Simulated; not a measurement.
# Charge state +2 of Mo_Al in AlN (F-43m), part 2 of 2

One charge state (+2) of a substitutional impurity in AlN (F-43m), run in a cell of 54 host atoms with 1 Al taken out and 1 Mo put in.

Plane-wave PAW DFT, r2SCAN; relaxation and single points of a defect supercell at fixed charge in a uniform background.

So far: The starting structure; Geometry, r2SCAN.

**3. Single point on the relaxed structure**

Level of this step: plane-wave PAW DFT, r2SCAN; single point of a charged defect supercell on the structure relaxed with r2SCAN; PAW set soft_1.

The relaxed structure is kept and the sampling changed to a 2×2×2 shifted mesh. This run also reports how far each state near the gap is spread, and the spin density at the nuclei.

The sampling is now a 2×2×2 shifted mesh.

qp2_M1.point/input.yaml reads:

```yaml
crystal:
  checkpoint: "../qp2_M1.relax.run"
  host: checkpoint
total_charge: 2
basis:
  ecutwfc: 500
  xc_grid: 2
hamiltonian:
  xc: r2scan
  pseudopotentials: { kind: paw, paw: { folder: soft_1 } }
kpoints:
  mp_grid: { grid: [2, 2, 2], shift: [0.5, 0.5, 0.5] }
magnetization:
  spin_polarized: true
  initial_magnetization: 1
  spin_locking: { lock_magnetization: hard }
scf:
  occupations: { method: fermi_dirac, width: 0.01 }
  max_iter: 60
output:
  forces: true
  eigenvalues: true
  charged_corrections:
    epsilon: 4.64
    static_epsilon: 8.51
    defect_position: [0.333333, 0.666667, 0.666667]
  eigenstates: { localisation: true }
  populations: true
  efg: {}
  band_densities: [{ bands: [v1, v1] }, { bands: [c1, c1] }]
  write_density: true
  write_potential: true
  volumetric_format: npy
checkpoint:
  read: "../qp2_M1.relax.run"
  write: "../qp2_M1.point.run"
  compress: false
  write_wavefunctions: false
  write_every: 100000
```

On the command line:

```sh
$ dft run input.yaml --threads 4 --pin off --max-ram 7536MiB --backend cpu --events-out ev --progress --plain --runs-dir out
```

Numbers of over 12 decimals in the logs are rounded to 6 here.

What it wrote:

```text
[...]
crystal.checkpoint: the structure is that of <dir>, a `relax` run, at its step 5: its result, under r2scan at a charge of 2 e; 54 atoms read, 1 with a starting moment; crystal.structure_sha256 for this input is
Mo: output.efg is read without spin–orbit coupling, which moves field gradients at and beside such atoms by some per cent and up to a factor of two; PAW files take it under magnetization.noncollinear and magnetization.spin_orbit
[...]
Crystal: 54 atoms, lattice volume = 563.102 Å³
Basis set: ecut = 500 eV, 14331 PW (Γ), exchange–correlation on 144×144×144 points (8 copies of the dense FFT grid, shifted against one another)
Bands: 167, of which v1, the nominal top of the filled ones, is band 113 counted from 1 (112 counted from 0)
Symmetry: 1 space group operations
[...]
k-points: 4 of 8 (time reversal used)
[...]
Stability of the state it starts from, as read at its close in the collinear treatment: not read, because the mixer in use, unlike msr1, does not test its closes by its own steps (another_mixer); its run was given moments
Starting moments: Σ|m| = 1 μB on 1 of 54 sites; this step starts from the density that it was given
[...]
SCF iter   9: F=-29509.140350 eV  HF=-29509.140350 eV  |F-HF|=4.93e-9  |Δ(HF+E_count)|=   4.27e-8  Δρ=1.67e-6 (↑1.62e-6 ↓1.67e-6)  dr2=4.30e-8  dr2_τ=6.42e-10  dr2_m=9.27e-10  M=1.000 μB ∫|m|=1.150 μB  ethr=4.44e-11  ⟨swp⟩=15.1  Hψ=8424  notcnv=0
SCF 1 converged in 9 iterations: F = -29509.140350 eV  dr2 = 4.30e-8
[...]
this state was not tested for a lower state beside it, because the mixer in use, unlike msr1, does not test its closes by its own steps (another_mixer; see scf.mixing.algorithm and scf.lower_state_search)
SCF converged after 9 iterations
Magnetization: 1.0000 μB (113.0000 up, 112.0000 down)
Absolute magnetization: 1.1539 μB (∫|ρ↑−ρ↓|, with the PAW one-centre terms)
[...]
Per-site moments (μB) at R_I (Å): [(8.177563693614201e-6, 0.777350), (-2.6527328446611355e-5, 0.775228), (7.122549916263386e-6, 0.777250), [... 51 left out ...]
Free energy (F): -29509.140350 eV
[...]
Internal energy: -29509.140350 eV  (E = F + TS)
E sigma→0 (E₀):  -29509.140350 eV
Fermi energy:    9.210873 (↑ 9.210873, ↓ 8.463158) eV
[...]
--- Forces (eV/Å), atoms counted from 1 ---
  atom   1  Al     0.04277203     0.04519444     0.04111045
  atom   2  N     -0.04567633    -0.04281648    -0.04119714
  [... 2 atoms left out ...]
  atom   5  Al     0.03429956     0.03368613     0.02249312
  [... 12 atoms left out ...]
  atom  18  N     -0.09334948    -0.00680609    -0.09664537
  [... 4 atoms left out ...]
  atom  23  Al     0.02062267     0.03492374     0.02568679
  [... 6 atoms left out ...]
  atom  30  N     -0.00845841    -0.07996648    -0.10175568
  atom  31  Al     0.01587483     0.01635838     0.04268138
  [... 2 atoms left out ...]
  atom  34  N     -0.04167145    -0.04575114    -0.12642100
  atom  35  Mo     0.07680083     0.07443414     0.15139750
  atom  36  N      0.02152623     0.02090817    -0.00304047
  [... 10 atoms left out ...]
  atom  47  Al     0.03082304     0.03268625     0.02563662
  [... 5 atoms left out ...]
  atom  53  Al     0.02653033     0.02759882     0.02808415
  [... 1 atom left out ...]
  max |Σ_I F_I| component: 1.13e-2 eV/Å
--- PAW observables at the nuclei: V_zz in 10²¹ V/m², potentials from the cell's mean, atoms counted from 1 ---
  [... 8 lines on atoms farther from the defect left out ...]
  atom   5  Al V_zz =    +2.531056   η = 0.1065   by run symmetry: allowed
            electrostatic potential = -1231.056716 V   contact ρ = 10108.123833 e/Å³   contact ρ_s (e/Å³): all electrons -0.003526, valence -0.002444
  [... 24 lines on atoms farther from the defect left out ...]
  atom  18  N  V_zz =    -1.406328   η = 0.2215   by run symmetry: allowed
[...]
atom  23  Al V_zz =    +2.035486   η = 0.0308   by run symmetry: allowed
[...]
atom  30  N  V_zz =    -1.410116   η = 0.2178   by run symmetry: allowed
[...]
atom  31  Al V_zz =    +2.574590   η = 0.0217   by run symmetry: allowed
[...]
atom  34  N  V_zz =    -1.429889   η = 0.3581   by run symmetry: allowed
[...]
atom  35  Mo V_zz =   +13.277336   η = 0.1175   by run symmetry: allowed
[...]
atom  36  N  V_zz =    -1.557975   η = 0.2025   by run symmetry: allowed
[...]
atom  47  Al V_zz =    +2.525410   η = 0.1050   by run symmetry: allowed
[...]
atom  53  Al V_zz =    +2.037912   η = 0.0300   by run symmetry: allowed
[...]
--- Charged-cell corrections in eV (Makov–Payne, q = +2.000 e, ε = 4.640 of the electrons, 8.510 with the ions) ---
[...]
E_corr1          = +2.170906  (monopole, q²α_M/2εL)
  F Makov-Payne    = n/a  (the rows are of the electrons' constant alone; dft place-levels tells what screens the charge)
[...]
--- Band table (eV; the first three rows and the last of 8) ---
[...]
[... further k-points left out ...]
--- Löwdin populations: 54 sites ---
  site symbol       q [e]    m [muB]
     0     Al      1.8654    -0.0000
     1      N      6.0334    -0.0000
  [... 2 atoms left out ...]
     4     Al      1.8741     0.0017
  [... 12 atoms left out ...]
    17      N      5.8184     0.0189
  [... 4 atoms left out ...]
    22     Al      1.8795     0.0090
  [... 6 atoms left out ...]
    29      N      5.8183     0.0194
    30     Al      1.8733     0.0017
  [... 2 atoms left out ...]
    33      N      5.8144     0.0138
    34     Mo     12.6565     0.8365
    35      N      5.8187     0.0203
  [... 10 atoms left out ...]
    46     Al      1.8741     0.0017
  [... 5 atoms left out ...]
    52     Al      1.8792     0.0087
  [... 1 atom left out ...]
  spilling = 0.007406 (of n_electrons = 225.000000)
--- Band densities, each state counted as filled ---
  window                                       electrons  max residual (eV)  cut levels
  bands: [v1, v1]                    1.000000 + 1.000000             1.4e-4           0
  bands: [c1, c1]                    1.000000 + 1.000000             1.7e-4           0
```

Elapsed: 1.8 min, on 4 threads of Arm Neoverse V1, shared host; peak memory 3 GiB; 6.8 min of CPU time.

Reading the cycles: dr2 is the Hartree energy of the density residual (eV), the measure of convergence; HF is the Harris–Foulkes estimate of the energy, which meets the free energy F at convergence.

Under r2SCAN at a 2×2×2 shifted mesh the largest force component on this structure is 0.15 eV/Å, so it isn't at rest in these settings.

States next to the filling edge at the first k-point, on the run's own zero (eigenstates.tsv). The participation number counts the atoms that a state is spread over, of 54; bands count from 0.

| spin | band | energy (eV) | occupation | participation | largest share on | share |
| --- | --- | --- | --- | --- | --- | --- |
| down | 106 | 6.708 | 1.00 | 23.7 | N10 | 0.10 |
| down | 107 | 6.724 | 1.00 | 26.9 | N40 | 0.07 |
| down | 108 | 6.808 | 1.00 | 28.3 | N38 | 0.07 |
| down | 109 | 6.812 | 1.00 | 28.8 | N10 | 0.06 |
| down | 110 | 7.056 | 1.00 | 23.6 | N40 | 0.08 |
| down | 111 | 7.059 | 1.00 | 24.1 | N44 | 0.08 |
| down | 112 | 9.862 | 0.00 | 2.8 | Mo35 | 0.58 |
| down | 113 | 10.575 | 0.00 | 2.8 | Mo35 | 0.59 |
| down | 114 | 11.024 | 0.00 | 6.1 | Mo35 | 0.37 |
| down | 115 | 11.212 | 0.00 | 6.1 | Mo35 | 0.37 |
| down | 116 | 11.276 | 0.00 | 6.0 | Mo35 | 0.37 |
| up | 107 | 6.721 | 1.00 | 26.7 | N40 | 0.07 |
| up | 108 | 6.806 | 1.00 | 28.2 | N10 | 0.06 |
| up | 109 | 6.807 | 1.00 | 28.1 | N38 | 0.07 |
| up | 110 | 7.055 | 1.00 | 23.6 | N40 | 0.08 |
| up | 111 | 7.056 | 1.00 | 23.8 | N44 | 0.08 |
| up | 112 | 8.921 | 1.00 | 3.1 | Mo35 | 0.54 |
| up | 113 | 9.390 | 0.00 | 3.0 | Mo35 | 0.56 |
| up | 114 | 10.877 | 0.00 | 5.8 | Mo35 | 0.38 |
| up | 115 | 11.042 | 0.00 | 5.8 | Mo35 | 0.37 |
| up | 116 | 11.083 | 0.00 | 5.9 | Mo35 | 0.37 |
| up | 117 | 12.269 | 0.00 | 45.8 | Mo35 | 0.05 |

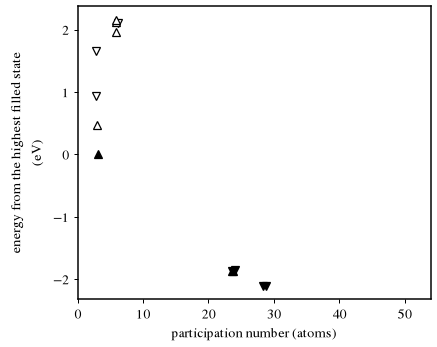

States next to the filling edge at the first k-point: energy against spread. Filled marks are occupied, open marks empty; triangles up and down are the spins.

Under r2SCAN at the first k-point of a 2×2×2 shifted mesh, the highest filled state is spin up, spread over 3 of 54 atoms, and the lowest empty one, 0.47 eV above it, is spin up, spread over 3 of 54 atoms.

Löwdin populations of the atoms near the centre, and their excess over far atoms of the same element, which can also hold differences between inequivalent host sites (the log counts sites from 0):

| atom | distance from the centre (Å) | electrons | excess |
| --- | --- | --- | --- |
| Mo35 | 0.03 | 12.657 | - |
| N36 | 1.90 | 5.819 | -0.214 |
| N18 | 1.92 | 5.818 | -0.214 |
| N30 | 1.92 | 5.818 | -0.214 |
| N34 | 1.93 | 5.814 | -0.218 |
| Al31 | 3.13 | 1.873 | 0.008 |
| Al23 | 3.14 | 1.879 | 0.014 |
| Al53 | 3.14 | 1.879 | 0.014 |

The largest moments in the atoms' spheres: Mo35 0.47, N36 0.02, N30 0.02, N18 0.02, N34 0.01, Al23 0.00 μB.

Isotropic hyperfine couplings from the contact spin densities (Fermi contact term with core polarisation, no dipolar part), the largest:

| atom | isotope | distance from the centre (Å) | contact spin density (e/Å³) | A (MHz) |
| --- | --- | --- | --- | --- |
| Mo35 | 95Mo | 0.03 | -2.03 | 88.2 |
| Al23 | 27Al | 3.14 | 0.153 | 26.4 |
| Al29 | 27Al | 3.16 | 0.149 | 25.7 |
| Al53 | 27Al | 3.14 | 0.148 | 25.6 |
| Al13 | 27Al | 3.15 | 0.144 | 24.8 |
| Al17 | 27Al | 3.16 | 0.143 | 24.8 |
| Al51 | 27Al | 3.16 | 0.140 | 24.2 |
| Al25 | 27Al | 3.15 | 0.139 | 24.1 |
| Al21 | 27Al | 3.15 | 0.136 | 23.5 |
| N24 | 14N | 4.75 | 0.0263 | 1.3 |

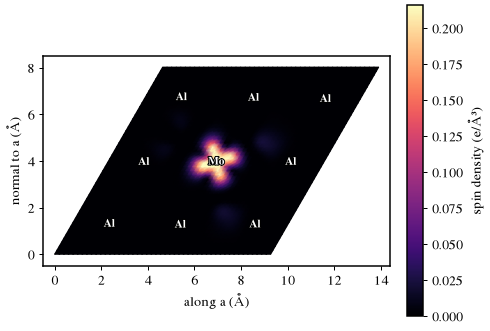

Spin density in the ac plane at fractional y = 0.667, through the centre, with atoms of Al and Mo within 0.45 Å of it.

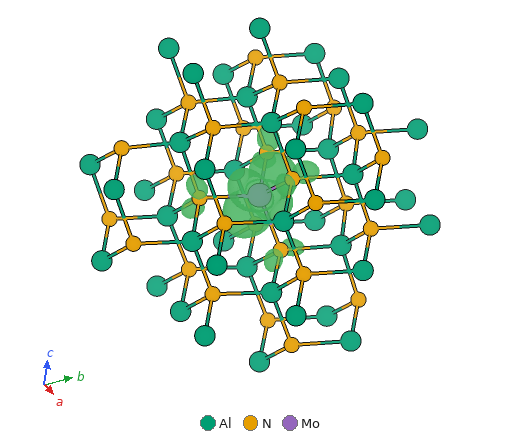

Surface of spin density = 0.026 e/Å³, which holds about 70 % of the integral of its size. Atoms within 5.5 Å of the centre are drawn.

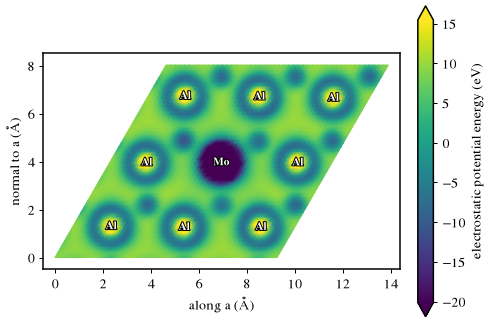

Electrostatic potential energy in the ac plane at fractional y = 0.667, through the centre, with atoms of Al and Mo within 0.45 Å of it. With pseudopotentials it is smooth inside the atoms' cores, unlike the true potential.

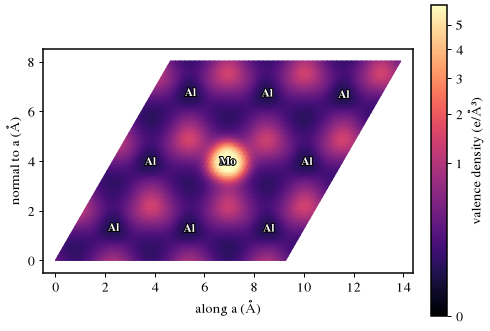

Valence density in the ac plane at fractional y = 0.667, through the centre, with atoms of Al and Mo within 0.45 Å of it. It is the smooth field of the valence electrons, not physical close to the nuclei. The colour scale is stretched toward low values.

From the caveats of place-levels on the r2SCAN run of this state at a 2×2×2 shifted mesh, each cut to its opening words:

- charge +2 (1 μB): it parts from the run at its places by a charge that spreads by about 1.4 Å along one vector (1.3 Å or more is wide), by its potential at epsilon 4.64, taken [...]
- charge +2 (1 μB): its alignment with the host at atomic sites is doubtful: the mean over the far sites moves by -0.1502 eV from their farther parts to their nearer, more than [...]
- charge +2 (1 μB): flagged: stability check not made

**4. Results**

| Quantity | Value |
| --- | --- |
| charge | +2 |
| total moment | 1.00 μB, locked in the input |
| energy gained in the first finished relaxation of this state as set up | 2.46 eV, from the randomly displaced start |
| largest displacement from the ideal sites | 0.08 Å |
| neighbours of Mo35 | N 1.91, N 1.92, N 1.92, N 1.92, Al 3.13, Al 3.14, Al 3.14, Al 3.14, Al 3.14, Al 3.15, Al 3.15, Al 3.15, Al 3.15, Al 3.16 Å |
| correction by place-levels, image charge and alignment (r2SCAN) | 1.88 eV |
| move of Mo35 off its site | 0.02 Å |
| highest filled state at the first k-point | spin up, spread over 3 of 54 atoms |
| lowest empty state at the first k-point | 0.47 eV above it, spin up, spread over 3 of 54 atoms |

In words: At charge +2 the cell relaxes by 2.46 eV from its start (a figure that depends in part on that start) in its first finished relaxation; after the last one (r2SCAN) atoms stand up to 0.08 Å from the ideal sites; at the first k-point the highest filled state is spread over 3 of 54 atoms and the lowest empty one lies 0.47 eV above it. place-levels (r2SCAN) holds charge +2 at 1 μB, and puts (+2/+1) at 1.35 eV above the valence top, with a gap of 3.92 eV. The energy fell by 2.461 eV from the randomly displaced start; against the sites as typed, Al29 ends farthest off, by 0.08 Å, once the mean shift is taken out. Against a neutral run at the same places, place-levels reads the difference in charge as wide (1.40 Å where it is widest against the cell, wide from 1.31 Å); the carrier so read can be that of either run. Limits: r2SCAN makes the gap too small and tends to spread out bound carriers; force components of up to 0.15 eV/Å remain in a run at the final settings.

[Logs are printed without paths, hosts, clocks, repeated set-up lines and the standing remarks that a program may print on its own settings, such as how far it seeks lower states.]

[Hosts, paths, dates, database ids (printed as entryN), source tags and the programs' standing remarks are cut or masked in the printed files.]

[A defect's name tells the site on which it was built; relaxed atoms can leave that site.]

[For some hosts the program warned that the k-mesh of the response run may be too coarse for force constants and the static dielectric constant; such warnings are not shown here.]
